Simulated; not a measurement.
**Geometry relaxation, with input and output: CH3OSe (charge +1)**

The run: geometry relaxation of CH3OSe, charge +1. Method and program: RKS PBE-D4/def2-SVP.

Figures and captions count atoms from 1; the log counts them from 0 in places.

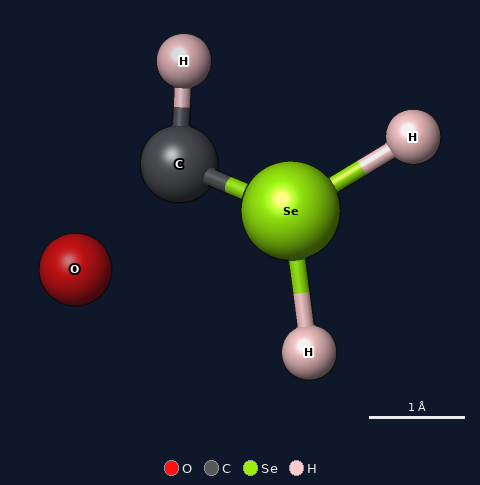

*The starting structure (ball-and-stick view, seen at a tilt).*

Bond lengths as drawn: C–H 1.09 Å, C–Se 1.51 Å and H–Se 1.51 Å.

### The input
```yaml
crystal:
  periodic: [false, false, false]
  atoms:
    - {symbol: O, position_ang: [1.689136, 0.489555, 1.089077]}
    - {symbol: C, position_ang: [0.086182, 0.089626, 0.703476]}
    - {symbol: Se, position_ang: [-0.356369, 0.057511, -0.735463]}
    - {symbol: H, position_ang: [-1.374588, -0.987212, -1.125188]}
    - {symbol: H, position_ang: [0.807389, 0.139423, -1.694138]}
    - {symbol: H, position_ang: [-0.801937, -0.127984, 1.288665]}
basis:
  gaussian: {orbitals: def2-SVP}
total_charge: 1
hamiltonian: {xc: pbe, dispersion: d4}
relax: {f_tol: 0.03, max_steps: 250}
```

Run on 2 threads of Arm Neoverse V1, 23 GiB of memory available, shared host.

Command:
```bash
dft run in.yaml --threads 2 --pin off --events-out ev --progress --plain --max-ram 4352MiB
```

### Output
```
Functional definition: PBE
  name "PBE"
  cite "Perdew, Burke & Ernzerhof, Phys. Rev. Lett. 77, 3865 (1996) doi:10.1103/PhysRevLett.77.3865"
  parent pbe
  parameter kappa = 0.804
  parameter beta = 0.06672455060314922
  exchange = pbe_x(kappa = kappa, mu = beta*pi^2/3)
  correlation = pbe_c(beta = beta)
821 factors; their error is unknown
mean field evaluation 1: about -68412.8168 eV, gradient 1.0e2 eV
mean field evaluation 2: about -68056.7674 eV, gradient 2.6e2 eV
mean field evaluation 4: about -68306.7945 eV, gradient 1.7e2 eV
mean field evaluation 8: about -68441.3388 eV, gradient 2.0e1 eV
mean field evaluation 16: about -68442.0872 eV, gradient 6.1e-2 eV
mean field -68442.08723712 eV, -2515.2003142513 hartree, gradient 3.8e-5 eV, S^2 0.000000; 1 other end points of the search recorded, 0 dependent functions left out
the calculation of the forces begins
reference -68442.08726308 eV, -2515.2003152051 hartree; 25, 25 occupied and 50, 50 virtual orbitals, 821 factors
relax step   1: F+E_penalty+E_count = -68442.16795091 eV  Δ(F+E_penalty+E_count) = +0.000e0 eV  max|allowed force component| = 1.773e1 eV/Å  Δτ_max = 0.0000 Å  (48 SCF iters, accepted)
these checks for a lower state are left out or cut short: starts, cluster_reference, orbital_swaps, neighbouring_geometries, increment
821 factors; their error is unknown
mean field evaluation 32: about -68446.6338 eV, gradient 1.1e-4 eV
mean field -68446.63383257 eV, -2515.3673985523 hartree, gradient 1.8e-5 eV, S^2 0.000000; 0 other end points of the search recorded, 0 dependent functions left out
[... from here on the field's lines of each further geometry are left out, up to the last ...]
relax step   2: F+E_penalty+E_count = -68446.71496710 eV  Δ(F+E_penalty+E_count) = -4.547e0 eV  max|allowed force component| = 1.016e1 eV/Å  Δτ_max = 0.1955 Å  (35 SCF iters, accepted)
relax step   3: F+E_penalty+E_count = -68448.44865213 eV  Δ(F+E_penalty+E_count) = -1.734e0 eV  max|allowed force component| = 1.064e1 eV/Å  Δτ_max = 0.1950 Å  (33 SCF iters, accepted)
relax step   4: F+E_penalty+E_count = -68449.65717361 eV  Δ(F+E_penalty+E_count) = -1.209e0 eV  max|allowed force component| = 3.422e0 eV/Å  Δτ_max = 0.1947 Å  (34 SCF iters, accepted)
relax step   5: F+E_penalty+E_count = -68449.88627476 eV  Δ(F+E_penalty+E_count) = -2.291e-1 eV  max|allowed force component| = 1.915e0 eV/Å  Δτ_max = 0.1665 Å  (35 SCF iters, accepted)
relax step   6: F+E_penalty+E_count = -68450.03941242 eV  Δ(F+E_penalty+E_count) = -1.531e-1 eV  max|allowed force component| = 6.355e-1 eV/Å  Δτ_max = 0.2000 Å  (35 SCF iters, accepted)
relax step   7: F+E_penalty+E_count = -68450.08497645 eV  Δ(F+E_penalty+E_count) = -4.556e-2 eV  max|allowed force component| = 1.869e-1 eV/Å  Δτ_max = 0.0890 Å  (27 SCF iters, accepted)
relax step   8: F+E_penalty+E_count = -68450.09700085 eV  Δ(F+E_penalty+E_count) = -1.202e-2 eV  max|allowed force component| = 2.423e-1 eV/Å  Δτ_max = 0.0643 Å  (28 SCF iters, accepted)
relax step   9: F+E_penalty+E_count = -68450.10131022 eV  Δ(F+E_penalty+E_count) = -4.309e-3 eV  max|allowed force component| = 2.298e-1 eV/Å  Δτ_max = 0.0723 Å  (28 SCF iters, accepted)
relax step  10: F+E_penalty+E_count = -68450.10386601 eV  Δ(F+E_penalty+E_count) = -2.556e-3 eV  max|allowed force component| = 2.751e-1 eV/Å  Δτ_max = 0.0936 Å  (28 SCF iters, accepted)
relax step  11: F+E_penalty+E_count = -68450.10387425 eV  Δ(F+E_penalty+E_count) = -8.241e-6 eV  max|allowed force component| = 3.039e-1 eV/Å  Δτ_max = 0.0057 Å  (29 SCF iters, accepted)
relax step  12: F+E_penalty+E_count = -68450.07869880 eV  Δ(F+E_penalty+E_count) = +2.518e-2 eV  max|allowed force component| = 7.252e-1 eV/Å  Δτ_max = 0.1953 Å  (34 SCF iters, rejected (line search))
relax step  13: F+E_penalty+E_count = -68450.10640043 eV  Δ(F+E_penalty+E_count) = -2.526e-3 eV  max|allowed force component| = 4.316e-2 eV/Å  Δτ_max = 0.0525 Å  (27 SCF iters, accepted)
relax step  14: F+E_penalty+E_count = -68450.10558395 eV  Δ(F+E_penalty+E_count) = +8.165e-4 eV  max|allowed force component| = 3.605e-1 eV/Å  Δτ_max = 0.0971 Å  (29 SCF iters, rejected (line search))
relax step  15: F+E_penalty+E_count = -68450.10716932 eV  Δ(F+E_penalty+E_count) = -7.689e-4 eV  max|allowed force component| = 1.392e-2 eV/Å  Δτ_max = 0.0422 Å  (28 SCF iters, accepted)
relax step  16: F+E_penalty+E_count = -68450.10730906 eV  Δ(F+E_penalty+E_count) = -1.397e-4 eV  max|allowed force component| = 1.805e-1 eV/Å  Δτ_max = 0.0488 Å  (28 SCF iters, accepted)
relax step  17: F+E_penalty+E_count = -68450.10730695 eV  Δ(F+E_penalty+E_count) = +2.113e-6 eV  max|allowed force component| = 8.886e-2 eV/Å  Δτ_max = 0.0061 Å  (29 SCF iters, rejected (line search))
relax step  18: F+E_penalty+E_count = -68450.10756944 eV  Δ(F+E_penalty+E_count) = -2.604e-4 eV  max|allowed force component| = 5.411e-2 eV/Å  Δτ_max = 0.0031 Å  (23 SCF iters, accepted)
the calculation of the forces begins
reference -68450.02879383 eV, -2515.4921610774 hartree; 25, 25 occupied and 50, 50 virtual orbitals, 821 factors
relax step  19: F+E_penalty+E_count = -68450.10758727 eV  Δ(F+E_penalty+E_count) = -1.783e-5 eV  max|allowed force component| = 1.863e-2 eV/Å  Δτ_max = 0.0093 Å  (29 SCF iters, accepted)
821 factors; their error is unknown
mean field evaluation 160: about -68450.0288 eV, gradient 2.1e-5 eV
```

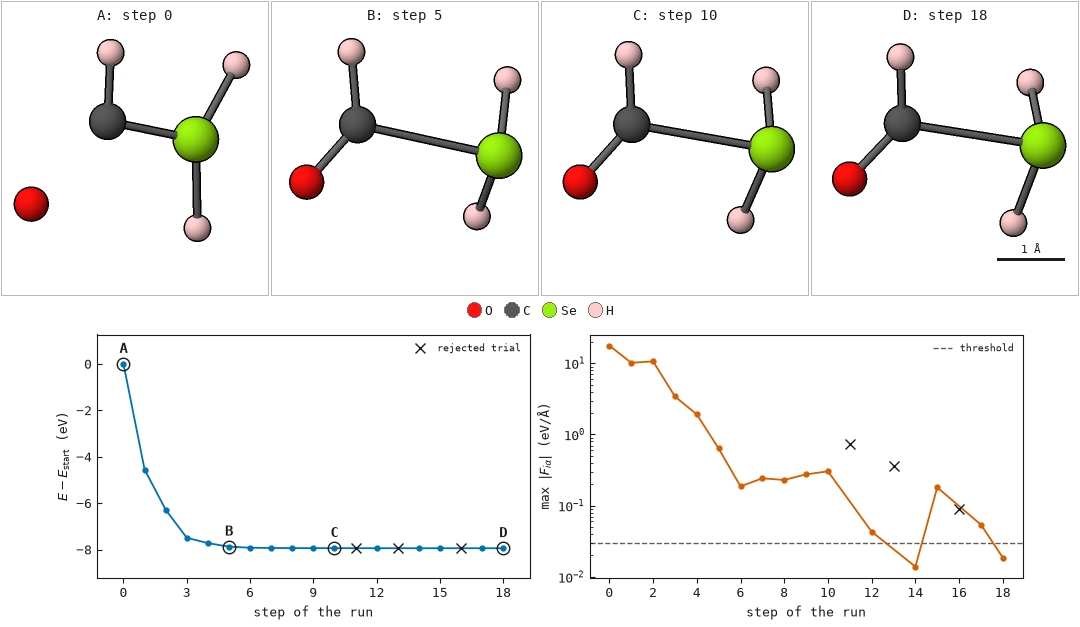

*Frames of the relaxation (ball-and-stick view, seen at a tilt) above the curves, on which the letters mark them (the first geometry is step 0 here and step 1 in the log).*

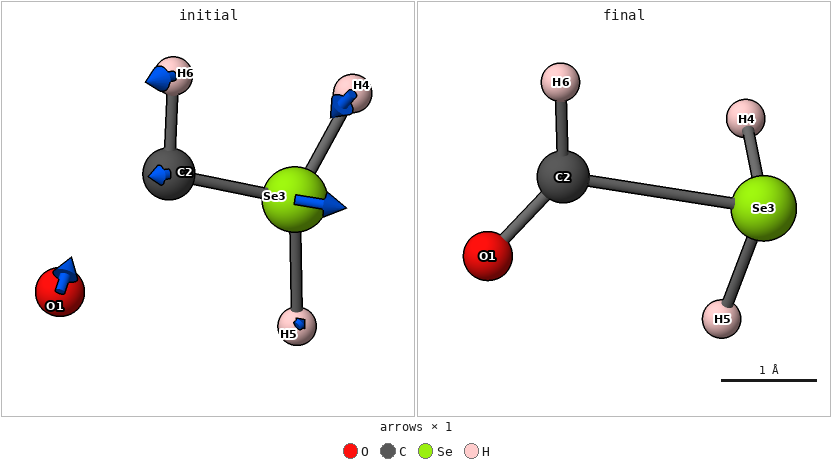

*Before (left) and after (right) the relaxation, at one scale (ball-and-stick view, seen at a tilt). The blue arrows give the displacements, at true length.*

The atom that moves furthest after the best rigid fit is Se3 (0.57 Å). By element the largest moves are Se 0.57 Å, O 0.44 Å, H 0.44 Å, C 0.26 Å. Distances before and after: C2–Se3 1.506 → 2.254 Å, O1–C2 1.696 → 1.165 Å, C2–H6 1.086 → 1.118 Å, Se3–H4 1.510 → 1.494 Å. Among the angles that change: C2–Se3–H4 117.4° → 91.8°, C2–Se3–H5 112.3° → 90.7°, H4–Se3–H5 113.2° → 92.1°. Over 18 geometry steps the energy falls by 7.940 eV. Largest force component: 18 eV/Å at the start, 0.019 eV/Å at the end. The line search rejected the trial steps at points 11, 13, 16 (counted from 0) and went back. (Atoms are counted from 1 in the order of the input.)

```
mean field -68450.02876770 eV, -2515.4921601170 hartree, gradient 2.1e-5 eV, S^2 0.000000; 1 other end points of the search recorded, 0 dependent functions left out
the calculation of the forces begins
reference -68450.02879383 eV, -2515.4921610774 hartree; 25, 25 occupied and 50, 50 virtual orbitals, 821 factors
Total energy: -68450.10761341 eV, -2515.4950576433 hartree
Atom 0 at     1.378370     0.119686     1.064972 Å, force    -0.018626    -0.002812    -0.004797 eV/Å
Atom 1 at     0.221579     0.124041     0.926829 Å, force     0.015663     0.007717     0.011064 eV/Å
Atom 2 at    -0.626842     0.355194    -1.148636 Å, force     0.003483    -0.002532     0.007879 eV/Å
Atom 3 at    -0.998981    -1.090756    -1.208023 Å, force    -0.000157    -0.001942    -0.006571 eV/Å
Atom 4 at     0.715062     0.089951    -1.745399 Å, force    -0.000543    -0.000407    -0.007528 eV/Å
Atom 5 at    -0.639374     0.062803     1.636685 Å, force     0.000180    -0.000023    -0.000046 eV/Å
Dipole moment:    -0.223354    -0.249406     0.162550 e Å
```

### Trajectory as extended XYZ (Å, eV, eV/Å), 19 frames, from step=1 to step=19
```
6
Properties=species:S:1:pos:R:3:forces:R:3 step=1 energy=-68442.16795
O     1.6891    0.4896    1.0891   -8.0060  -1.8486  -1.8315
C     0.0862    0.0896    0.7035   12.2289   1.4713  17.4046
Se   -0.3564    0.0575   -0.7355   -4.3108   1.1531 -17.7317
H    -1.3746   -0.9872   -1.1252    0.2027  -0.3623   0.0085
H     0.8074    0.1394   -1.6941   -0.1485  -0.4470   0.0817
H    -0.8019   -0.1280    1.2887    0.0337   0.0335   2.0684
6
Properties=species:S:1:pos:R:3:forces:R:3 step=2 energy=-68446.71497
O     1.4993    0.4553    1.0577   -8.3096  -2.3983  -1.5789
C     0.1618    0.0643    0.7604   10.1562   1.6680   8.4442
Se   -0.3612    0.1305   -0.8098   -2.8963   1.3424  -8.1757
H    -1.3378   -0.9897   -1.1512    0.5911  -0.0605   0.0795
H     0.8150    0.1030   -1.7324    0.0494  -0.5198   0.0884
H    -0.7272   -0.1026    1.4018    0.4092  -0.0317   1.1426
6
Properties=species:S:1:pos:R:3:forces:R:3 step=3 energy=-68448.44865
O     1.3145    0.4004    1.0282   10.6408   2.9792   2.8904
C     0.2826    0.0887    0.8113   -9.8033  -3.3969   1.9599
Se   -0.3771    0.1764   -0.8611   -2.6622   0.8957  -5.3067
H    -1.3178   -0.9939   -1.1475    0.8110   0.1300   0.0299
H     0.8192    0.0855   -1.7352    0.0344  -0.5577  -0.2261
H    -0.6716   -0.0962    1.4307    0.9794  -0.0502   0.6526
6
Properties=species:S:1:pos:R:3:forces:R:3 step=4 energy=-68449.65717
O     1.3818    0.3733    1.0792   -3.2144  -0.4757  -0.4319
C     0.2024    0.1489    0.8469    3.4218  -0.2951   2.3857
Se   -0.4587    0.3135   -0.9727   -0.9999   0.1561  -2.4035
H    -1.2039   -1.0028   -1.1941    0.4573   0.3999   0.2039
H     0.7745   -0.0251   -1.7842   -0.2455  -0.0934   0.4293
H    -0.6462   -0.1469    1.5513    0.5807   0.3083  -0.1836
6
Properties=species:S:1:pos:R:3:forces:R:3 step=5 energy=-68449.88627
O     1.3558    0.4066    1.1005   -1.5767  -1.0533  -0.6374
C     0.2432    0.0500    0.8489    1.1222   1.6129   1.9146
Se   -0.5464    0.4191   -1.0670    0.3761  -1.1788  -1.0563
H    -1.1247   -0.9849   -1.2190    0.0045   0.5710   0.0969
H     0.7338   -0.1029   -1.7268   -0.4962   0.4534   0.2303
H    -0.6120   -0.1270    1.5898    0.5701  -0.4053  -0.5480
6
Properties=species:S:1:pos:R:3:forces:R:3 step=6 energy=-68450.03941
O     1.3451    0.4868    1.2653   -0.2482  -0.1684  -0.4821
C     0.2743    0.1260    0.9697    0.2185   0.2014   0.6355
Se   -0.4925    0.3890   -1.1698   -0.0506  -0.0499  -0.0003
H    -1.1932   -0.9248   -1.2764   -0.0801   0.0040   0.1315
H     0.6761   -0.1840   -1.9002    0.1685   0.0733   0.1594
H    -0.5601   -0.2320    1.6379   -0.0081  -0.0604  -0.4441
6
Properties=species:S:1:pos:R:3:forces:R:3 step=7 energy=-68450.08498
O     1.3522    0.4454    1.2066    0.1869  -0.0036  -0.1488
C     0.2637    0.1306    0.9436   -0.1381   0.0441   0.1715
Se   -0.5077    0.3838   -1.1618   -0.0402   0.0432  -0.0472
H    -1.1938   -0.9431   -1.2053    0.0585  -0.0040   0.0049
H     0.7204   -0.1365   -1.8394   -0.0163  -0.0216   0.1304
H    -0.5850   -0.2193    1.5826   -0.0509  -0.0580  -0.1108
6
Properties=species:S:1:pos:R:3:forces:R:3 step=8 energy=-68450.09700
O     1.3596    0.4090    1.1602    0.2423   0.0294  -0.0595
C     0.2536    0.1341    0.9285   -0.1626   0.0018   0.0775
Se   -0.5295    0.3882   -1.1603   -0.0338   0.0584  -0.0362
H    -1.1751   -0.9574   -1.1985    0.0321  -0.0274  -0.0070
H     0.7326   -0.1136   -1.7805   -0.0010  -0.0223   0.0452
H    -0.5912   -0.1995    1.5770   -0.0770  -0.0399  -0.0201
6
Properties=species:S:1:pos:R:3:forces:R:3 step=9 energy=-68450.10131
O     1.3697    0.3580    1.1100   -0.1418  -0.0268  -0.0294
C     0.2400    0.1385    0.9183    0.2298   0.0345   0.0229
Se   -0.5573    0.3953   -1.1633    0.0305  -0.0526  -0.0112
H    -1.1433   -0.9795   -1.1952    0.0067   0.0158  -0.0135
H     0.7415   -0.0841   -1.7271   -0.0456   0.0285  -0.0039
H    -0.6008   -0.1674    1.5837   -0.0796   0.0005   0.0351
6
Properties=species:S:1:pos:R:3:forces:R:3 step=10 energy=-68450.10387
O     1.3788    0.2724    1.0991    0.2751   0.0435   0.0197
C     0.2375    0.1367    0.9257   -0.1822  -0.0611  -0.0588
Se   -0.5843    0.3772   -1.1502   -0.0259   0.0412  -0.0413
H    -1.0847   -1.0269   -1.2077   -0.0356  -0.0413   0.0220
H     0.7229   -0.0207   -1.7428    0.0651   0.0207  -0.0289
H    -0.6204   -0.0777    1.6023   -0.0965  -0.0030   0.0872
6
Properties=species:S:1:pos:R:3:forces:R:3 step=11 energy=-68450.10387
O     1.3787    0.2668    1.0980    0.3039   0.0446   0.0239
C     0.2368    0.1360    0.9258   -0.1956  -0.0580  -0.0699
Se   -0.5856    0.3765   -1.1500   -0.0307   0.0470  -0.0386
H    -1.0817   -1.0288   -1.2081   -0.0374  -0.0465   0.0212
H     0.7225   -0.0170   -1.7430    0.0695   0.0191  -0.0301
H    -0.6210   -0.0727    1.6037   -0.1096  -0.0062   0.0935
6
Properties=species:S:1:pos:R:3:forces:R:3 step=12 energy=-68450.07870 accepted=F
O     1.3907    0.1070    1.0517   -0.6296  -0.2105   0.0052
C     0.2270    0.0881    0.9253   -0.1056   0.5236   0.4893
Se   -0.6371    0.3490   -1.1343    0.0765  -0.2764  -0.0636
H    -0.9768   -1.1117   -1.2181    0.0060   0.1493  -0.0183
H     0.7082    0.1158   -1.7470   -0.0724   0.0273   0.0134
H    -0.6621    0.1128    1.6489    0.7252  -0.2133  -0.4260
6
Properties=species:S:1:pos:R:3:forces:R:3 step=13 energy=-68450.10640
O     1.3809    0.2176    1.0803   -0.0170  -0.0114   0.0154
C     0.2293    0.1295    0.9276    0.0432   0.0115  -0.0130
Se   -0.5989    0.3673   -1.1536   -0.0281   0.0198   0.0159
H    -1.0585   -1.0525   -1.2077    0.0052  -0.0178  -0.0068
H     0.7272    0.0245   -1.7449    0.0073  -0.0064  -0.0040
H    -0.6302   -0.0255    1.6247   -0.0106   0.0042  -0.0075
6
Properties=species:S:1:pos:R:3:forces:R:3 step=14 energy=-68450.10558 accepted=F
O     1.3839    0.1220    1.0640   -0.3605  -0.0440  -0.0078
C     0.2234    0.1173    0.9286    0.1861   0.0888   0.1143
Se   -0.6255    0.3560   -1.1412   -0.0103  -0.0497  -0.0234
H    -0.9974   -1.0902   -1.2173   -0.0153   0.0180   0.0087
H     0.7111    0.0876   -1.7464    0.0236   0.0180  -0.0091
H    -0.6457    0.0683    1.6388    0.1765  -0.0311  -0.0827
6
Properties=species:S:1:pos:R:3:forces:R:3 step=15 energy=-68450.10717
O     1.3821    0.1755    1.0782   -0.0139  -0.0049  -0.0059
C     0.2278    0.1274    0.9289    0.0125   0.0021   0.0002
Se   -0.6112    0.3624   -1.1505    0.0023   0.0002   0.0028
H    -1.0339   -1.0695   -1.2105    0.0035  -0.0023   0.0011
H     0.7205    0.0522   -1.7487   -0.0012   0.0025  -0.0009
H    -0.6356    0.0130    1.6289   -0.0032   0.0025   0.0027
6
Properties=species:S:1:pos:R:3:forces:R:3 step=16 energy=-68450.10731
O     1.3818    0.1272    1.0717   -0.1805  -0.0095  -0.0214
C     0.2241    0.1233    0.9299    0.1181   0.0168   0.0387
Se   -0.6237    0.3569   -1.1474    0.0196  -0.0379  -0.0041
H    -1.0046   -1.0881   -1.2108    0.0048   0.0262   0.0003
H     0.7141    0.0845   -1.7528   -0.0156   0.0072   0.0098
H    -0.6419    0.0571    1.6360    0.0536  -0.0029  -0.0232
6
Properties=species:S:1:pos:R:3:forces:R:3 step=17 energy=-68450.10731 accepted=F
O     1.3802    0.1263    1.0673   -0.0889   0.0220   0.0032
C     0.2228    0.1292    0.9288    0.0476  -0.0621   0.0182
Se   -0.6234    0.3569   -1.1475   -0.0056  -0.0050  -0.0095
H    -1.0030   -1.0877   -1.2086    0.0001   0.0108   0.0046
H     0.7145    0.0831   -1.7496    0.0024   0.0062   0.0025
H    -0.6412    0.0531    1.6359    0.0443   0.0281  -0.0189
6
Properties=species:S:1:pos:R:3:forces:R:3 step=18 energy=-68450.10757
O     1.3800    0.1278    1.0693   -0.0541  -0.0024  -0.0006
C     0.2231    0.1246    0.9294    0.0504   0.0010  -0.0042
Se   -0.6233    0.3553   -1.1471   -0.0066   0.0006  -0.0025
H    -1.0047   -1.0882   -1.2107    0.0028   0.0008  -0.0007
H     0.7146    0.0848   -1.7505    0.0023  -0.0009   0.0017
H    -0.6399    0.0566    1.6360    0.0052   0.0009   0.0063
6
Properties=species:S:1:pos:R:3:forces:R:3 step=19 energy=-68450.10759
O     1.3784    0.1197    1.0650   -0.0186  -0.0028  -0.0048
C     0.2216    0.1240    0.9268    0.0157   0.0077   0.0111
Se   -0.6268    0.3552   -1.1486    0.0035  -0.0025   0.0079
H    -0.9990   -1.0908   -1.2080   -0.0002  -0.0019  -0.0066
H     0.7151    0.0900   -1.7454   -0.0005  -0.0004  -0.0075
H    -0.6394    0.0628    1.6367    0.0002   0.0000   0.0000
```

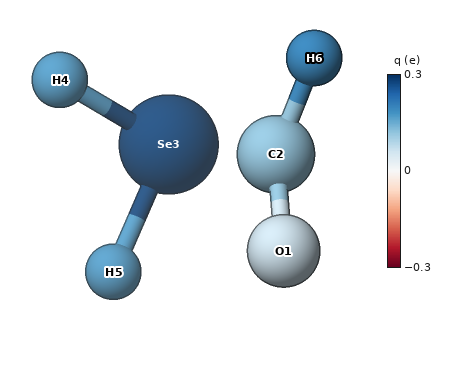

*Mulliken charges, as the colour of each atom (ball-and-stick view, seen at a tilt; atoms are numbered from 1 in the order of the input).*

By element: O +0.06, C +0.12, Se +0.28 and H +0.17 to +0.20 e.

### Results in brief

| quantity | value |
| --- | --- |
| outcome | converged |
| total energy | −68450.1076 eV |
| mean-field energy | −68450.0288 eV |
| dispersion energy | −0.0788 eV |
| SCF solution under orbital rotations | stable |
| largest force (length of the vector) at the end | 0.021 eV/Å |
| wall time | 20 s (CPU time 37 s) |
| peak memory | 0.14 GiB |
